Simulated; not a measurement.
# H (Cmce, 4 atoms in the cell): phonon inputs changed

Aim: a phonon run on H (Cmce, 4 atoms in the cell) at the usual settings, then tests of other inputs against it.

Method: DFT PBEsol, scalar-relativistic, plane waves, PAW.

### 1. The starting structure

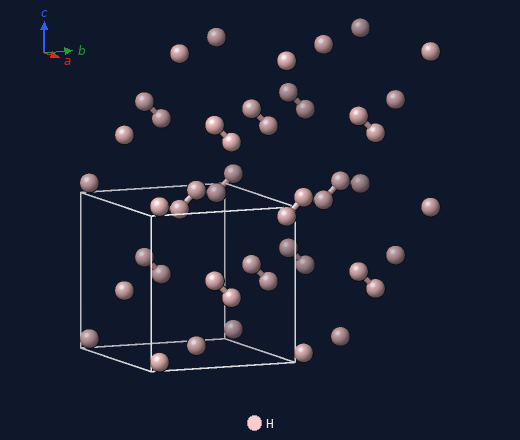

The starting structure, seen slightly off an axis (hydrogen pink). 1×2×2 cells are drawn. This picture shows the conventional cell, with its axes. Bonds to atoms that aren't drawn are left out. Some periodic images of atoms are drawn too.

Structure file:

```cif
data_structure
_symmetry_space_group_name_H-M 'P 1'
_symmetry_Int_Tables_number 1
_cell_length_a 3.4486
_cell_length_b 3.4486
_cell_length_c 4.6114
_cell_angle_alpha 90.000
_cell_angle_beta 90.000
_cell_angle_gamma 83.838
_cell_volume 54.53
loop_
_atom_site_label
_atom_site_type_symbol
_atom_site_fract_x
_atom_site_fract_y
_atom_site_fract_z
_atom_site_occupancy
H1 H 0.94129 0.05871 0.05780 1
H2 H 0.44129 0.55871 0.44220 1
H3 H 0.55871 0.44129 0.55780 1
H4 H 0.05871 0.94129 0.94220 1
```

### 2. Zone-centre response

The cell comes from relaxations at this level that are not shown. The zone centre comes first: it holds the modes that light can see, as far as symmetry allows. The response to a homogeneous field gives the Born charges and the dielectric tensor, and its change with displacement the Raman tensors.

input.yaml

```yaml
crystal:
  lattice:
    - [2.5660881208, -2.303937772, 0.0]
    - [2.5660881208, 2.303937772, 0.0]
    - [0.0, 0.0, 4.6114171972]
  atoms:
    - { symbol: H, position: [0.9412888192, 0.0587111808, 0.0577974234] }
    - { symbol: H, position: [0.4412888192, 0.5587111808, 0.4422025766] }
    - { symbol: H, position: [0.5587111808, 0.4412888192, 0.5577974234] }
    - { symbol: H, position: [0.0587111808, 0.9412888192, 0.9422025766] }
kpoints:
  mp_grid: { grid: [6, 6, 6] }
hamiltonian:
  xc: pbesol
scf:
  occupations: { method: fixed }
output:
  eigenvalues: true
phonons:
  method: dfpt
  dielectric: true
  rigid_motions: translations
  raman: true
```

Run with:

```console
$ dft run input.yaml --threads 4 --pin off --max-ram 7168MiB --backend cpu --events-out ev --progress --plain --runs-dir out
```

Numbers of over 12 decimals in the logs are rounded to 6 here.

What it wrote:

```text
Engine: dft, aarch64-unknown-linux-gnu
Pseudopotentials: kind: paw
Pseudopotential: H, paw, valence charge 1, recommended cutoff 420 eV (normal), H.paw
Functional definition: PBEsol
  exchange = pbesol_x
  correlation = pbesol_c
Crystal: 4 atoms, lattice volume = 54.526 Å³
Basis set: ecut = 420 eV, 1081 PW (Γ), exchange–correlation on 48×48×64 points (8 copies of the dense FFT grid, shifted against one another)
Bands: 6, of which v1, the nominal top of the filled ones, is band 2 counted from 1 (1 counted from 0)
Symmetry: 8 space group operations
k-points: 112 of 216 (irreducible under 1 space group operation, time reversal used)
Non-local potential: H, projectors of the file, l = 0: 2, l = 1: 1
PAW form: soft (Blöchl's): semilocal exchange-correlation on the pseudo side does not see the compensation charge
PAW one-centre angular grid: H, 110 points (default); XC on 64 Gauss nodes
Initial density: superposition of atomic densities (neutral atoms: chi_scale 0, normalization atom), corrected by the library's trained network
Initial wavefunctions: pseudopotential atomic-orbital guess
Functional: x = pbesol(κ = 0.804, μ = 0.123457), c = pbesol(β = 0.046)
SCF iter   1: F=—  HF=-62.470370 eV  |F-HF|=—  |Δ(HF+E_count)|=         —  Δρ=3.66e-3  dr2=5.06e-3  ethr=1.77e-3  ⟨swp⟩=3.1  Hψ=4298  notcnv=0  defer=200
preconditioner: auto → none  [insulator: Δε(μ)=9.021 eV  Ē_g=12.703 eV  n_scr=2 (ndim 8)  ℏωp=10.1 eV  f_vac=0.032  ε∞_Penn≈1.6]
SCF iter   2: F=—  HF=-62.469574 eV  |F-HF|=—  |Δ(HF+E_count)|=   7.96e-4  Δρ=1.30e-3  dr2=6.03e-4  ethr=1.26e-4  ⟨swp⟩=1.0  Hψ=1571  notcnv=0  defer=198
SCF iter   3: F=—  HF=-62.469648 eV  |F-HF|=—  |Δ(HF+E_count)|=   7.31e-5  Δρ=7.64e-5  dr2=1.29e-6  ethr=1.51e-5  ⟨swp⟩=3.0  Hψ=1118  notcnv=0  defer=224
SCF iter   4: F=—  HF=-62.469657 eV  |F-HF|=—  |Δ(HF+E_count)|=   9.50e-6  Δρ=9.80e-6  dr2=2.26e-8  ethr=3.22e-8  ⟨swp⟩=2.0  Hψ=896  notcnv=0
SCF iter   5: F=—  HF=-62.469657 eV  |F-HF|=—  |Δ(HF+E_count)|=   1.88e-8  Δρ=7.57e-7  dr2=1.16e-10  ethr=5.65e-10  ⟨swp⟩=2.1  Hψ=891  notcnv=0
SCF iter   6: F=-62.469657 eV  HF=-62.469657 eV  |F-HF|=4.76e-13  |Δ(HF+E_count)|=  6.54e-10  Δρ=6.99e-8  dr2=1.99e-12  ethr=2.50e-12  ⟨swp⟩=5.9  Hψ=3323  notcnv=0
SCF 1 converged in 6 iterations: F = -62.469657 eV  dr2 = 1.99e-12
  greatest PAW one-centre occupation: 0.364 electrons in one spin orbital (limit 2), on the H atom at site 3 (counted from 0), in its partial waves of l = 0
NSCF: frozen V_eff on 2 k-points
DFPT response loops at Γ: preconditioner auto → none (the input reference at scf.mixing.eps_inf says where Resta's filter doesn't serve); β = 0.50; Broyden in place of MSR1
── the response to a field inside a basis, on 6×6×6 k-points: an SCF that follows is theirs, and a resumed run solves both again ──
Bands: 3, of which v1, the nominal top of the filled ones, is band 2 counted from 1 (1 counted from 0)
k-points: 36 of 216
Initial density: handed on by an earlier stage of this run
Initial wavefunctions: pseudopotential atomic-orbital guess (no wavefunctions were taken with the density)
Eigensolver: Dense (36 Hₖ)
SCF iter   1: F=—  HF=-62.471613 eV  |F-HF|=—  |Δ(HF+E_count)|=         —  Δρ=3.12e-4  dr2=1.16e-5  ethr=1.00e-1
preconditioner: auto → none  [insulator: Δε(μ)=9.267 eV  Ē_g=10.677 eV  n_scr=2 (ndim 8)  ℏωp=10.1 eV  f_vac=0.027  ε∞_Penn≈1.9]
SCF iter   2: F=—  HF=-62.471619 eV  |F-HF|=—  |Δ(HF+E_count)|=   5.59e-6  Δρ=1.48e-4  dr2=2.27e-6  ethr=2.91e-7
SCF iter   3: F=—  HF=-62.471621 eV  |F-HF|=—  |Δ(HF+E_count)|=   2.55e-6  Δρ=1.24e-5  dr2=1.98e-8  ethr=5.67e-8
SCF iter   4: F=-62.471621 eV  HF=-62.471621 eV  |F-HF|=6.71e-12  |Δ(HF+E_count)|=   3.17e-8  Δρ=1.04e-7  dr2=1.97e-12  ethr=4.95e-10
SCF 1 converged in 4 iterations: F = -62.471621 eV  dr2 = 1.97e-12
DFPT response loops at Γ: mixed as the last ones told, above
DFPT response loops at Γ: mixed as the last ones told, above
DFPT response loops at Γ: mixed as the last ones told, above
SCF converged after 6 iterations
Free energy (F): -62.469657 eV
Harris-Foulkes:  -62.469657 eV  (|F-HF|=4.76e-13)
Internal energy: -62.469657 eV  (E = F + TS)
E sigma→0 (E₀):  -62.469657 eV
Fermi energy:    -8.244856 eV
--- Per-component energies (eV) ---
  E_band       = -35.247507
  E_kinetic    = 52.561551
  E_local      = -91.151555  (includes V_loc(G=0)·N_el)
  E_nonlocal   = 6.514549
  E_hartree    = 21.708586
  E_xc         = -33.923299
  E_vxc        = -43.947630  (∫ρ·V_xc dr)
  E_paw        = -2.088746  (= ΣΔE_a)
  E_vpaw       = -2.636844  (= ΣTr[D̂ρ^β])
  E_aug_tail   = -0.004740  (compensation charges beyond the density's cutoff)
  E_ewald      = -16.086003
  E_smearing   = -0.000000  (= −TS)
  E_closure    = 0.000000  (closes the sum)
  Σ components = -62.469657   (vs F -62.469657, Δ=0.00e0)
--- Band table (eV; the first three rows and the last of 112) ---
  k-point 0: bands = ["-10.0174", "-8.2541", "1.9410", "4.6138", "5.3610", "7.0479"]
  k-point 1: bands = ["-9.9160", "-8.3926", "1.9474", "4.0609", "5.8186", "7.6241"]
  k-point 2: bands = ["-9.6289", "-8.7535", "2.0981", "3.2350", "6.5535", "8.3368"]
  k-point 111: bands = ["-8.4410", "-8.4410", "3.0234", "3.0234", "3.9418", "3.9418"]
--- Phonons (Γ-DFPT): 3 representative perturbations + reference, on 112 of 216 k-points (Σ response iterations 11) ---
  k mesh reduced under 1 symmetry operation, with k and −k counted as one. Each operation leaves every solved perturbation unchanged. A smaller set is not considered because the run solves the response to a homogeneous field
  ASR residual: 3.957e-5 → 0.000e0 eV/Å²; symmetrization residual: 1.274e-7 eV/Å²
  ASR residual per site (eV/Å²): 3.96e-5 3.96e-5 3.96e-5 3.96e-5
  Γ frequencies (cm⁻¹): 0.00 0.00 0.00 87.06 87.75 109.75 127.82 130.76 190.87 255.09 4220.58 4234.36
  ε∞ (high-frequency dielectric tensor):
        1.411176     0.000000     0.000000
        0.000000     1.503290     0.000000
        0.000000     0.000000     1.502796
  ε⁰ (static dielectric tensor: ions relaxed, cell fixed):
        1.411176    -0.000000    -0.000000
       -0.000000     1.539024     0.000000
       -0.000000     0.000000     1.547118
  ε⁰ − ε∞ (ionic part):
        0.000000    -0.000000    -0.000000
       -0.000000     0.035734     0.000000
       -0.000000     0.000000     0.044322
  softest optical mode at Γ: 87.06 cm⁻¹; the repairs (sum rule, projections) moved no ω² at Γ by more than (3.35 cm⁻¹)²
  Born effective charges Z* (e; rows j = field, columns β = displacement):
    site 0:
         0.00000    0.00000   -0.00000
        -0.00000    0.00000    0.01277
        -0.00000    0.01221    0.00000
    site 1:
         0.00000    0.00000    0.00000
        -0.00000    0.00000   -0.01277
        -0.00000   -0.01221    0.00000
    site 2:
         0.00000    0.00000    0.00000
         0.00000    0.00000   -0.01277
        -0.00000   -0.01221    0.00000
    site 3:
         0.00000    0.00000   -0.00000
         0.00000    0.00000    0.01277
         0.00000    0.01221    0.00000
  Z* charge neutrality: 1.697e-5 e pre-enforcement
  k-mesh period / interband length: 20.7 Å / 0.66 Å = 31.33 at k = (0.0000, -0.5000, -0.5000), direct gap 9.608 eV — 14 or more, which is no proof of convergence
  Raman tensors (in the event stream and the table raman_tensors.tsv): an entry may err by 9.1e-3 Å², one of the second-order susceptibility by 1.2e-21 pm/V (basis, points and sum rule); their sum over the sites missed zero by 6.661e-16 Å² ahead of its enforcement
  optical modes at Γ without the LO–TO term, one row a degenerate level:
      ω (cm⁻¹)  modes    IR ((D/Å)²/amu)  static Raman (Å⁴/amu)  depolarisation
         87.06      1             0.0000                 0.0000               —
         87.75      1             0.0000                11.2073           0.750
        109.75      1             0.0136                 0.0000               —
        127.82      1             0.0149                 0.0000               —
        130.76      1             0.0000                19.7903           0.750
        190.87      1             0.0000                11.8421           0.750
        255.09      1             0.0000                 0.0000               —
       4220.58      1             0.0000               647.1221           0.012
       4234.36      1             0.0000                38.5216           0.750
  optical modes at Γ + LO–TO along q̂ = [1.0000, 0.0000, 0.0000]:
      ω (cm⁻¹)  modes    IR ((D/Å)²/amu)  static Raman (Å⁴/amu)  depolarisation
         87.06      1             0.0000                 0.0000               —
         87.75      1             0.0000                11.2073           0.750
        109.75      1             0.0136                 0.0000               —
        127.82      1             0.0149                 0.0000               —
        130.76      1             0.0000                19.7903           0.750
        190.87      1             0.0000                11.8421           0.750
        255.09      1             0.0000                 0.0000               —
       4220.58      1             0.0000               647.1221           0.012
       4234.36      1             0.0000                38.5216           0.750
  optical modes at Γ + LO–TO along q̂ = [0.0000, 1.0000, 0.0000]:
      ω (cm⁻¹)  modes    IR ((D/Å)²/amu)  static Raman (Å⁴/amu)  depolarisation
         87.06      1             0.0000                 0.0000               —
         87.75      1             0.0000                11.2073           0.750
        109.75      1             0.0136                 0.0000               —
        129.33      1             0.0149                 0.0000               —
        130.76      1             0.0000                19.7903           0.750
        190.87      1             0.0000                11.8421           0.750
        255.09      1             0.0000                 0.0000               —
       4220.58      1             0.0000               647.1221           0.012
       4234.36      1             0.0000                38.5216           0.750
  optical modes at Γ + LO–TO along q̂ = [0.0000, 0.0000, 1.0000]:
      ω (cm⁻¹)  modes    IR ((D/Å)²/amu)  static Raman (Å⁴/amu)  depolarisation
         87.06      1             0.0000                 0.0000               —
         87.75      1             0.0000                11.2073           0.750
        111.35      1             0.0136                 0.0000               —
        127.82      1             0.0149                 0.0000               —
        130.76      1             0.0000                19.7903           0.750
        190.87      1             0.0000                11.8421           0.750
        255.09      1             0.0000                 0.0000               —
       4220.58      1             0.0000               647.1221           0.012
       4234.36      1             0.0000                38.5216           0.750
```

It took 10 s on 4 threads of Arm Neoverse V2, shared host; peak memory 0.49 GiB; 38 s of CPU time.

A gap read on the k-mesh alone can miss the band edges.

This step gave:

| Item | Value |
| --- | --- |
| gap on the k-mesh | 9.091 eV |
| volume per atom | 13.63 Å³ |
| sum-rule residual before enforcement | 3.96e-5 eV/Å² |
| miss of the charge sum rule | 1.70e-5 e |
| point group | mmm |
| highest optical mode at the zone centre (no LO-TO term) | 4234 cm⁻¹ |
| lowest optical zone-centre mode | 87.06 cm⁻¹ |
| mean high-frequency dielectric constant | 1.472 |
| largest Born charge (third of the trace) | 0 e |
| mean static dielectric constant | 1.499 |
| top of the zone-centre spectrum with the field | 4234 cm⁻¹ |

Patterns of degenerate modes are one choice out of their space. Modes at Γ:

```
mode  frequency (cm⁻¹)  symmetry
   1               0.0  acoustic
   2               0.0  acoustic
   3               0.0  acoustic
   4              87.1        Au
   5              87.8       B1g
   6             109.8       B1u
   7             127.8       B2u
   8             130.8        Ag
   9             190.9       B2g
  10             255.1       B3g
  11            4220.6        Ag
  12            4234.4       B3g
```

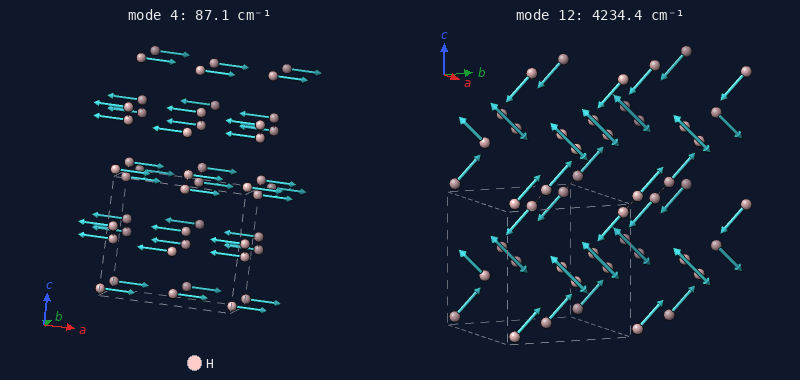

Displacement patterns of modes 4 and 12 at Γ; arrows are exaggerated. Bonds to atoms that aren't drawn are left out. 1×2×2 conventional cells are drawn. Some periodic images of atoms are drawn too.

Before it was imposed, the acoustic sum rule was missed by 4.0e-5 eV/Å² and the charge sum rule by 1.7e-5 e. Small misses are needed for a sound result but don't prove that mesh and cutoff are converged. The lowest optical mode is real, 87.1 cm⁻¹.

### 3. The dispersion

Stability and thermal properties need the whole zone. Linear response on a 2×2×2 q mesh gives force constants as far as a supercell of that size would, and the tensors from the zone-centre run are typed in so that the long-range dipole term is interpolated apart.

input.yaml, the sections that differ from step 2:

```yaml
phonons:
  method: dfpt
  qmesh: [2, 2, 2]
  temperatures: { t_max: 1000, t_step: 50 }
  qpath:
    path:
      - [[0.0, 0.0, 0.0], [0.5, 0.5, 0.0], [0.45152938, 0.54847062, 0.0]]
      - [[-0.45152938, 0.45152938, 0.0], [0.0, 0.0, 0.0], [0.0, 0.0, 0.5], [-0.45152938, 0.45152938, 0.5]]
      - [[0.45152938, 0.54847062, 0.5], [0.5, 0.5, 0.5], [0.5, 0.5, 0.0]]
      - [[0.0, 0.0, 0.0], [0.0, 0.5, 0.0], [0.0, 0.5, 0.5], [0.0, 0.0, 0.5], [0.5, 0.5, 0.5]]
    npoints: 10
  non_analytic_term:
    high_frequency_dielectric_tensor: [[1.4112, 0.0, 0.0], [0.0, 1.5033, 0.0], [0.0, 0.0, 1.5028]]
    born_effective_charges:
      - { species: H, tensor: [[0.0, 0.0, 0.0], [0.0, 0.0, 0.0128], [0.0, 0.0122, 0.0]] }
      - { species: H, tensor: [[0.0, 0.0, 0.0], [0.0, 0.0, -0.0128], [0.0, -0.0122, 0.0]] }
      - { species: H, tensor: [[0.0, 0.0, 0.0], [0.0, 0.0, -0.0128], [0.0, -0.0122, 0.0]] }
      - { species: H, tensor: [[0.0, 0.0, 0.0], [0.0, 0.0, 0.0128], [0.0, 0.0122, 0.0]] }
    source: "zone-centre run at this cell"
# crystal, kpoints, hamiltonian, scf, output: as in step 2
```

What it wrote:

```text
Warning: phonons: the dynamical matrix that this run interpolates holds no multipole term above the dipole-dipole one, and a site of this crystal is no centre of inversion, so its interpolated transverse optical and acoustic branches and sound speeds can stay off near Gamma, and the density of states and the thermodynamics with them. What a run solves at a wave vector of phonons.qpoints, Gamma apart, where the deck admits one, is free of this, and under fd what a larger phonons.supercell samples
[...]
Crystal: 4 atoms, lattice volume = 54.526 Å³
Basis set: ecut = 420 eV, 1081 PW (Γ), exchange–correlation on 48×48×64 points (8 copies of the dense FFT grid, shifted against one another)
Bands: 6, of which v1, the nominal top of the filled ones, is band 2 counted from 1 (1 counted from 0)
Symmetry: 8 space group operations
k-points: 52 of 216
[...]
SCF iter   1: F=—  HF=-62.470370 eV  |F-HF|=—  |Δ(HF+E_count)|=         —  Δρ=3.66e-3  dr2=5.06e-3  ethr=1.77e-3  ⟨swp⟩=3.2  Hψ=2002  notcnv=0  defer=89
[...]
SCF iter   6: F=-62.469657 eV  HF=-62.469657 eV  |F-HF|=4.55e-13  |Δ(HF+E_count)|=  6.45e-10  Δρ=6.96e-8  dr2=1.97e-12  ethr=1.00e-12  ⟨swp⟩=5.9  Hψ=1503  notcnv=0
SCF 1 converged in 6 iterations: F = -62.469657 eV  dr2 = 1.97e-12
[...]
NSCF: frozen V_eff on 52 k-points
[...]
DFPT response loops at q = (0, 0, 0) (fractional): preconditioner auto → none (the input reference at scf.mixing.eps_inf says where Resta's filter doesn't serve); β = 0.50; Broyden in place of MSR1
[...]
SCF converged after 6 iterations
Free energy (F): -62.469657 eV
[...]
Internal energy: -62.469657 eV  (E = F + TS)
E sigma→0 (E₀):  -62.469657 eV
Fermi energy:    -8.244856 eV
[...]
--- Band table (eV; the first three rows and the last of 52) ---
[...]
--- Phonons (Γ-DFPT): 3 representative perturbations + reference (Σ response iterations 11) ---
  ASR residual: 3.963e-5 → 0.000e0 eV/Å²; symmetrization residual: 1.233e-7 eV/Å²
  ASR residual per site (eV/Å²): 3.96e-5 3.96e-5 3.96e-5 3.96e-5
[...]
--- Phonons (arbitrary-q DFPT): 6 irreducible q on the 2×2×2 mesh ---
  q = [0.0000, 0.0000, 0.0000] (star 1, of the zone-centre solve; hermiticity 1.46e-8, symmetrization 1.48e-15): -0.00 -0.00 0.00 87.06 87.75 109.75 127.82 130.76 190.87 255.09 4220.58 4234.36
  q = [0.0000, 0.0000, -0.5000] (star 1, 3 solved perturbations on 68 of 216 k-point pairs; hermiticity 1.81e-7, symmetrization 9.05e-8): 60.85 60.85 79.36 79.36 88.76 88.76 149.94 149.94 197.07 197.07 4227.62 4227.62
[...]
sum rule: each row above includes the acoustic sum rule's correction from the zone centre's row sums; it moved no ω² by more than (3.29 cm⁻¹)²
  mesh force constants: q→R imaginary residual 4.58e-17; ASR residual 3.963e-5 → 0.000e0 eV/Å²; symmetrization residual 3.553e-15 eV/Å²
  interpolated dispersion: 115 rows × 12 modes
  density of states and harmonic sums: on the 18×18×14 q-mesh, interpolated from the force constants of a 2×2×2 supercell (with the dipole–dipole term of supplied tensors)
  largest difference from the sums on the solved wave vectors: F 1.25e-1 eV, S 1.54e-4 and C_V 3.47e-5 eV/K
  zero-point energy: 0.592943 eV/cell   skipped modes (ω ≤ 0): 140, of them read as no rigid motion or as one in doubt: 137 (1.700e-1 modes/cell left out, lowest -66.98 cm⁻¹)   left out of the sums: 1.42e-2 of the cell's modes: C_V's classical limit lies that fraction below 3 k_B per atom; for a crystal, a wire or a layer, F and S can be off by more, and a phonons.interpolated_qmesh denser along its periods is the remedy for the sampling
```

The job ended after 5.7 s (4 threads; peak memory 0.38 GiB; 20 s of CPU time).

Numbers from this step:

- lowest frequency on the path: -66.98 cm⁻¹
- highest frequency on the path or at a solved wavevector: 4236 cm⁻¹
- lowest mode on the q mesh (acoustic modes at Γ apart): -66.98 cm⁻¹

Frequencies (cm⁻¹) solved at each irreducible wavevector; negative means imaginary. Frequencies by wavevector, by row:

```csv
q in reciprocal lattice units,star,mode 1,mode 2,mode 3,mode 4,mode 10,mode 11,mode 12
0 0 0,1,0,0,0,87.1,255.1,4221,4234
0 0 -0.5,1,60.9,60.9,79.4,79.4,197.1,4228,4228
0 -0.5 0,2,64,64,89.6,89.6,187.3,4229,4229
0 -0.5 -0.5,2,61.3,61.3,68.8,68.8,182.2,4230,4230
-0.5 -0.5 0,1,-67,70.5,73.4,79.7,255,4226,4236
-0.5 -0.5 -0.5,1,75.7,75.7,92.7,92.7,184.1,4231,4231
```

Symmetry leaves 6 wavevectors to solve. The lowest mode among them, the acoustic zeros apart, lies at q = (-0.5, -0.5, 0) and is imaginary, 67.0i cm⁻¹, so the energy falls along it.

### 4. Test: Raman by displacements

The change under test: Raman by displacements. Against the base run the input also has its own field response in place of the typed tensors and a cap on SCF iterations.

input.yaml, the sections that differ from step 3:

```yaml
scf:
  occupations: { method: fixed }
  max_iter: 90
phonons:
  method: fd
  dielectric: true
  rigid_motions: translations
  supercell: [1, 1, 1]
  raman: true
# crystal, kpoints, hamiltonian, output: as in step 3
```

What it wrote:

```text
Error: invalid value for `phonons.raman`: set with method: fd — Raman tensors are formed of the response to a field inside a basis, which finite displacements do not solve; remove raman or use method: dfpt
```

Elapsed: 0.01 s, on 4 threads; peak memory 0.19 GiB.

The program refused the input before any cycle.

The program's message: “Error: invalid value for `phonons.raman`: set with method: fd — Raman tensors are formed of the response to a field inside a basis, which finite displacements do not solve; remove raman or use method: …”

The fault put into the input: Raman tensors asked of finite displacements.

[end of part 1 of 2]

[Logs are printed without paths, hosts, clocks, repeated set-up lines and the standing remarks that a program may print on its own settings, such as how far it seeks lower states.]

[Hosts, paths, dates, database ids (printed as entryN), source tags and the programs' standing remarks are cut or masked in the printed files.]
